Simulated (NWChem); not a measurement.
# Excited-state calculation, with input and output: BH3F (charge −1) (part 1 of 4)

System: BH3F, charge −1.
Method: TDA (BeckeHandH)/6-31G*, RKS, COSMO-KS solvent pyridine (NWChem 7.3.0).

The geometry comes from this level: GFN2-xTB.

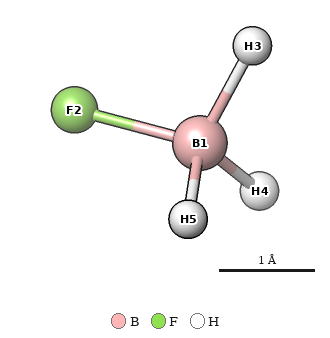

**Figure 1.** The structure as given in the input (ball-and-stick view, seen at a tilt; atoms are numbered from 1 in the order of the input). Bond lengths as drawn: B–F 1.45 Å and B–H 1.23 Å.

## Input
```
START nw
memory total 2200 mb
charge -1

GEOMETRY units angstrom noautosym nocenter noautoz
  load nw.xyz
END

BASIS
  B library 6-31G*
  F library 6-31G*
  H library 6-31G*
END

COSMO
  solvent pyridine
  do_cosmo_ks true
END

DFT
  xc beckehandh
  grid medium
  convergence energy 1e-08
  vectors input hcore
END

TDDFT
  cis
  nroots 10
  notriplet
END

TASK tddft
```

## File nw.xyz
```
5

B     -0.035750     0.029280    -0.033890
F      0.855550    -0.717910     0.826970
H     -1.067340     0.264210     0.588100
H     -0.274560    -0.651290    -1.027540
H      0.522090     1.075700    -0.353640
```

Run on 1 thread of AMD EPYC (Zen 5), 16 GiB of memory available, shared host.

Command:
```bash
nwchem nw.nw > nw.out
```

## Output
```
Northwest Computational Chemistry Package (NWChem) 7.3.0
             --------------------------------------------------------

           Job information
           ---------------

    nwchem branch   = 7.3.0
    use scalapack   = T
    input           = nw.nw
    prefix          = nw.
    data base       = ./nw.db
    status          = startup
    nproc           =        1

           Memory information
           ------------------

    heap     =     72089596 doubles =      550.0 Mbytes
    stack    =     72089601 doubles =      550.0 Mbytes
    global   =    144179200 doubles =     1100.0 Mbytes (distinct from heap & stack)
    total    =    288358397 doubles =     2200.0 Mbytes
    verify   = yes
    hardfail = no

           Directory information
           ---------------------

  0 permanent = .
  0 scratch   = .

                                NWChem Input Module
                                -------------------

 Scaling coordinates for geometry "geometry" by  1.889725989
 (inverse scale =  0.529177249)

                             Geometry "geometry" -> ""
                             -------------------------

 Output coordinates in angstroms (scale by  1.889725989 to convert to a.u.)

  No.       Tag          Charge          X              Y              Z
 ---- ---------------- ---------- -------------- -------------- --------------
    1 B                    5.0000    -0.03575000     0.02928000    -0.03389000
    2 F                    9.0000     0.85555000    -0.71791000     0.82697000
    3 H                    1.0000    -1.06734000     0.26421000     0.58810000
    4 H                    1.0000    -0.27456000    -0.65129000    -1.02754000
    5 H                    1.0000     0.52209000     1.07570000    -0.35364000

      Atomic Mass
      -----------

      B                 11.009310
      F                 18.998400
      H                  1.007825

 Effective nuclear repulsion energy (a.u.)      30.2846257418

            Nuclear Dipole moment (a.u.)
            ----------------------------
        X                 Y               Z
 ---------------- ---------------- ----------------
    12.6637908426   -10.6319196652    12.2458023512

            XYZ format geometry
            -------------------
     5
 geometry
 B                    -0.03575000     0.02928000    -0.03389000
 F                     0.85555000    -0.71791000     0.82697000
 H                    -1.06734000     0.26421000     0.58810000
 H                    -0.27456000    -0.65129000    -1.02754000
 H                     0.52209000     1.07570000    -0.35364000

 ==============================================================================
                                internuclear distances
 ------------------------------------------------------------------------------
       center one      |      center two      | atomic units |  angstroms
 ------------------------------------------------------------------------------
    2 F                |   1 B                |     2.73442  |     1.44699
    3 H                |   1 B                |     2.31924  |     1.22729
    4 H                |   1 B                |     2.32025  |     1.22782
    5 H                |   1 B                |     2.32092  |     1.22818
 ------------------------------------------------------------------------------
                         number of included internuclear distances:          4
 ==============================================================================

 ==============================================================================
                                 internuclear angles
 ------------------------------------------------------------------------------
        center 1       |       center 2       |       center 3       |  degrees
 ------------------------------------------------------------------------------
    2 F                |   1 B                |   3 H                |   108.37
    2 F                |   1 B                |   4 H                |   108.36
    2 F                |   1 B                |   5 H                |   108.37
    3 H                |   1 B                |   4 H                |   110.66
    3 H                |   1 B                |   5 H                |   110.53
    4 H                |   1 B                |   5 H                |   110.48
 ------------------------------------------------------------------------------
                            number of included internuclear angles:          6
 ==============================================================================

                      Basis "ao basis" -> "" (cartesian)
                      -----
  [basis functions not shown]

 Summary of "ao basis" -> "" (cartesian)
 ------------------------------------------------------------------------------
       Tag                 Description            Shells   Functions and Types
 ---------------- ------------------------------  ------  ---------------------
 B                           6-31G*                  6       15   3s2p1d
 F                           6-31G*                  6       15   3s2p1d
 H                           6-31G*                  2        2   2s

                                 NWChem DFT Module
                                 -----------------

 Summary of "ao basis" -> "ao basis" (cartesian)
 ------------------------------------------------------------------------------
       Tag                 Description            Shells   Functions and Types
 ---------------- ------------------------------  ------  ---------------------
 B                           6-31G*                  6       15   3s2p1d
 F                           6-31G*                  6       15   3s2p1d
 H                           6-31G*                  2        2   2s

 in cosmo_initialize ...
 calling solv_data for solv:pyridine

 solvent parameters
 solvname_short: pyridine
 solvname_long:  pyridine
 dielec:       12.9780

          ---------------
          -cosmo- solvent
          ---------------
 Cosmo: Klamt-Schuurmann, doi: 10.1039/P29930000799
 SES surface, doi: 10.1002/jcc.540151009, ??
 dielectric constant -eps-     =  12.98
 screen = (eps-1)/(eps+1/2)    =   0.88871
 surface charge correction     = scale

  solvent excluded surface
 --------------------------

 ---------- ATOMIC COORDINATES (A.U.) ------------ VDWR(ANG.) --
     1   -0.06755770    0.05533118   -0.06404281     2.047
     2    1.61675507   -1.35665318    1.56274670     1.720
     3   -2.01698014    0.49928450    1.11134785     1.300
     4   -0.51884317   -1.23075964   -1.94176904     1.300
     5    0.98660704    2.03277825   -0.66828270     1.300
 number of -cosmo- surface points =      503
 molecular surface =     68.467 angstrom**2
 molecular volume  =     49.257 angstrom**3
 G(cav/disp)       =      1.202 kcal/mol
 -lineq- algorithm             =   0
 solvent radius (ang.)         =   0.500
 atomic radii =
 --------------
    1  5.000  2.047
    2  9.000  1.720
    3  1.000  1.300
    4  1.000  1.300
    5  1.000  1.300
 ...... end of -cosmo- initialization ......

  Caching 1-el integrals
  itol2e modified to match energy
  convergence criterion.
  tol_rho modified to match energy
  convergence criterion.

            General Information
            -------------------
          SCF calculation type: DFT
          Wavefunction type:  closed shell.
          No. of atoms     :     5
          No. of electrons :    18
           Alpha electrons :     9
            Beta electrons :     9
          Charge           :    -1
          Spin multiplicity:     1
          Use of symmetry is: off; symmetry adaption is: off
          Maximum number of iterations:  50
          AO basis - number of functions:    36
                     number of shells:    18
          Convergence on energy requested:  1.00D-08
          Convergence on density requested:  1.00D-05
          Convergence on gradient requested:  5.00D-04

              XC Information
              --------------
           Becke half-and-half Method XC Potential
                     Hartree-Fock (Exact) Exchange  0.500
                        Slater Exchange Functional  0.500 local
            Perdew 1991 LDA Correlation Functional  0.500 local

             Grid Information
             ----------------
          Grid used for XC integration:  medium
          Radial quadrature: Mura-Knowles
          Angular quadrature: Lebedev.
          Tag              B.-S. Rad. Rad. Pts. Rad. Cut. Ang. Pts.
          ---              ---------- --------- --------- ---------
          B                   0.85       49           6.0       434
          F                   0.50       49           7.0       434
          H                   0.35       45           7.0       434
          Grid pruning is: on
          Number of quadrature shells:   233
          Spatial weights used:  Erf1

          Convergence Information
          -----------------------
          Convergence aids based upon iterative change in
          total energy or number of iterations.
          Levelshifting, if invoked, occurs when the
          HOMO/LUMO gap drops below (HL_TOL):  1.00D-02
          DIIS, if invoked, will attempt to extrapolate
          using up to (NFOCK): 10 stored Fock matrices.

                    Damping( 0%)  Levelshifting(0.5)       DIIS
                  --------------- ------------------- ---------------
          dE  on:    start            ASAP                start
          dE off:    2 iters         50 iters            50 iters

      Screening Tolerance Information
      -------------------------------
          Density screening/tol_rho:  1.00D-11
          AO Gaussian exp screening on grid/accAOfunc:  18
          CD Gaussian exp screening on grid/accCDfunc:  20
          XC Gaussian exp screening on grid/accXCfunc:  20
          Schwarz screening/accCoul:  1.00D-09

      Non-variational initial energy
      ------------------------------

 Total energy =      30.284626
 1-e energy   =       0.000000
 2-e energy   =       0.000000
 HOMO         =      -7.478173
 LUMO         =      -7.052236

   Time after variat. SCF:      0.0
   Time prior to 1st pass:      0.0

 Grid_pts file          = ./nw.gridpts.0
 Record size in doubles =  12289        No. of grid_pts per rec  =   3070
 Max. records in memory =     38        Max. recs in file   = *********

           Memory utilization after 1st SCF pass:
           Heap Space remaining (MW):       38.06            38064012
          Stack Space remaining (MW):       72.09            72089260

   convergence    iter        energy       DeltaE   RMS-Dens  Diis-err    time
 ---------------- ----- ----------------- --------- --------- ---------  ------
     COSMO gas phase
 d= 0,ls=0.0,diis     1   -110.1269254940 -1.40D+02  1.62D+00  7.73D+01     0.1
 d= 0,ls=0.0,diis     2   -101.1493981743  8.98D+00  1.61D+00  2.78D+01     0.1
 d= 0,ls=0.5,diis     3   -112.7882027656 -1.16D+01  4.40D-02  6.51D+01     0.2
 d= 0,ls=0.5,diis     4   -115.0359224510 -2.25D+00  2.02D-02  5.97D+01     0.2
 d= 0,ls=0.5,diis     5   -115.9135101899 -8.78D-01  1.30D-02  5.70D+01     0.3
 d= 0,ls=0.5,diis     6   -116.4276968729 -5.14D-01  3.17D-02  5.52D+01     0.3
 d= 0,ls=0.5,diis     7   -117.7839935353 -1.36D+00  3.02D-02  4.98D+01     0.4
 d= 0,ls=0.5,diis     8   -118.8768429745 -1.09D+00  1.94D-02  4.54D+01     0.4
 d= 0,ls=0.5,diis     9   -119.3565418843 -4.80D-01  4.46D-02  4.42D+01     0.5
 d= 0,ls=0.5,diis    10   -120.6532168827 -1.30D+00  9.35D-02  3.66D+01     0.5
 d= 0,ls=0.5,diis    11   -122.7767927094 -2.12D+00  9.44D-02  2.01D+01     0.6
 d= 0,ls=0.5,diis    12   -124.2934184653 -1.52D+00  9.77D-02  7.74D+00     0.6
 d= 0,ls=0.5,diis    13   -125.4112441546 -1.12D+00  4.03D-02  5.57D-01     0.7
 d= 0,ls=0.5,diis    14   -125.6016116006 -1.90D-01  2.31D-02  1.83D-01     0.7
 d= 0,ls=0.5,diis    15   -125.6791203359 -7.75D-02  1.26D-02  5.90D-02     0.7
  Resetting Diis
 d= 0,ls=0.5,diis    16   -125.7069549253 -2.78D-02  6.63D-03  1.70D-02     0.8
 d= 0,ls=0.5,diis    17   -125.7150256796 -8.07D-03  2.82D-03  4.74D-03     0.8
 d= 0,ls=0.5,diis    18   -125.7168808250 -1.86D-03  2.03D-03  1.78D-03     0.9
 d= 0,ls=0.5,diis    19   -125.7176946131 -8.14D-04  1.26D-03  5.85D-04     0.9
 d= 0,ls=0.5,diis    20   -125.7179766581 -2.82D-04  6.62D-04  1.49D-04     1.0
 d= 0,ls=0.5,diis    21   -125.7180496292 -7.30D-05  3.47D-04  3.86D-05     1.0
 d= 0,ls=0.5,diis    22   -125.7180684510 -1.88D-05  1.80D-04  1.01D-05     1.1
 d= 0,ls=0.5,diis    23   -125.7180732725 -4.82D-06  9.40D-05  2.59D-06     1.1
 d= 0,ls=0.5,diis    24   -125.7180745050 -1.23D-06  4.83D-05  6.55D-07     1.2
 d= 0,ls=0.5,diis    25   -125.7180748172 -3.12D-07  2.46D-05  1.65D-07     1.2
 d= 0,ls=0.5,diis    26   -125.7180748961 -7.89D-08  1.25D-05  4.19D-08     1.3
 d= 0,ls=0.5,diis    27   -125.7180749161 -2.00D-08  6.33D-06  1.06D-08     1.3
 d= 0,ls=0.5,diis    28   -125.7180749212 -5.08D-09  3.21D-06  2.70D-09     1.4

           Memory utilization after 1st SCF pass:
           Heap Space remaining (MW):       38.06            38061964
          Stack Space remaining (MW):       72.09            72089260

   convergence    iter        energy       DeltaE   RMS-Dens  Diis-err    time
 ---------------- ----- ----------------- --------- --------- ---------  ------
     COSMO solvation phase
 d= 0,ls=0.5,diis     1   -125.8180170443 -9.99D-02  9.31D-04  4.01D-04     1.5
 d= 0,ls=0.5,diis     2   -125.8180680830 -5.10D-05  4.21D-04  5.07D-05     1.6
 d= 0,ls=0.5,diis     3   -125.8180722789 -4.20D-06  2.24D-04  1.10D-05     1.7
 d= 0,ls=0.5,diis     4   -125.8180711976  1.08D-06  1.09D-04  2.59D-06     1.8
 d= 0,ls=0.5,diis     5   -125.8180699147  1.28D-06  5.62D-05  6.52D-07     1.9
 d= 0,ls=0.5,diis     6   -125.8180691683  7.46D-07  2.61D-05  1.21D-07     2.0
 d= 0,ls=0.5,diis     7   -125.8180688132  3.55D-07  1.22D-05  2.85D-08     2.1
 d= 0,ls=0.5,diis     8   -125.8180686349  1.78D-07  5.67D-06  6.43D-09     2.2
 d= 0,ls=0.5,diis     9   -125.8180685531  8.19D-08  2.64D-06  1.46D-09     2.3
 d= 0,ls=0.5,diis    10   -125.8180685132  3.98D-08  1.23D-06  3.33D-10     2.4
 d= 0,ls=0.5,diis    11   -125.8180684943  1.89D-08  5.74D-07  7.49D-11     2.5
  Singularity in Pulay matrix. Error and Fock matrices removed.
  Singularity in Pulay matrix. Error and Fock matrices removed.
 d= 0,ls=0.5,diis    12   -125.8180684854  8.94D-09  2.69D-07  1.70D-11     2.6

         Total DFT energy =     -125.818068481146
      One electron energy =     -243.312355318877
           Coulomb energy =       98.719372416876
    Exchange-Corr. energy =      -15.117845083665
 Nuclear repulsion energy =       30.284625741828

             COSMO energy =        3.608133762693

 Numeric. integr. density =       17.999999855672

     Total iterative time =      2.7s

                                   COSMO solvation results
                                   -----------------------

                 gas phase energy =      -125.718074922466
                 sol phase energy =      -125.818068481146
 (electrostatic) solvation energy =         0.099993558680 (   62.75 kcal/mol)

                       DFT Final Molecular Orbital Analysis
                       ------------------------------------

 Vector    1  Occ=2.000000D+00  E=-2.506806D+01
              MO Center=  8.6D-01, -7.2D-01,  8.3D-01, r^2= 1.2D-02
   Bfn.  Coefficient  Atom+Function         Bfn.  Coefficient  Atom+Function
  ----- ------------  ---------------      ----- ------------  ---------------
    16      0.992518  2 F  s

 Vector    2  Occ=2.000000D+00  E=-6.926312D+00
              MO Center= -3.6D-02,  2.9D-02, -3.4D-02, r^2= 4.1D-02
   Bfn.  Coefficient  Atom+Function         Bfn.  Coefficient  Atom+Function
  ----- ------------  ---------------      ----- ------------  ---------------
     1      0.992602  1 B  s                  2      0.054819  1 B  s

 Vector    3  Occ=2.000000D+00  E=-1.199346D+00
              MO Center=  8.0D-01, -6.7D-01,  7.7D-01, r^2= 3.9D-01
   Bfn.  Coefficient  Atom+Function         Bfn.  Coefficient  Atom+Function
  ----- ------------  ---------------      ----- ------------  ---------------
    17      0.514379  2 F  s                 21      0.468158  2 F  s
    16     -0.228638  2 F  s                  2      0.049468  1 B  s
     1     -0.044100  1 B  s                  3      0.042350  1 B  px
     5      0.040911  1 B  pz                 4     -0.035510  1 B  py
     6      0.032813  1 B  s                 18     -0.032486  2 F  px
```

Run time: the NWChem run behind this (5 atoms in its input) took 6.6 s of wall time on one thread of AMD EPYC 9R45 (Zen 5). The machine was shared with other jobs.
